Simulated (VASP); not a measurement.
# How the atoms sit in Ni₂Si

Ni₂Si, orthorhombic, space group Pnma (No. 62), with a = 4.899 Å, b = 3.701 Å and c = 6.990 Å. The picture shows the structure after relaxing cell and atoms with PBEsol in VASP.

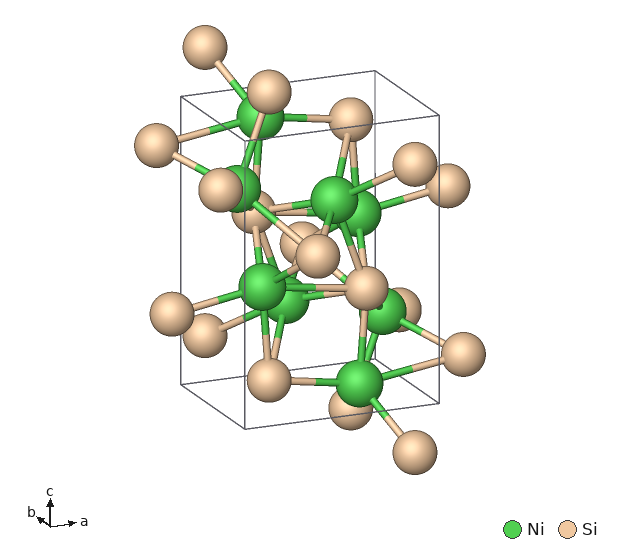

Thin lines mark the conventional cell. Atoms beyond the cell are drawn where they complete the neighbours of those inside.

Of the 8 Ni atoms in the cell, 4 have five Si neighbours, four at 2.29–2.31 Å and one at 2.65 Å. The other 4 have five Si neighbours, three at 2.32–2.39 Å and two at 2.55 Å, at the corners of a distorted square pyramid. Each Si is bound to ten Ni. Taken together, the bonds run through the whole crystal in three dimensions.

With 4 formula units in a cell of 126.7 Å³ the density is 7.62 g/cm³.

Measured cost: 6.6 min on 16 MPI ranks of AMD EPYC 7R43 (Zen 3), shared host (VASP, cell relaxation, PBEsol, spin-polarised, SiNi2, 12 atoms, k-mesh 6×8×4, cutoff 270 eV).
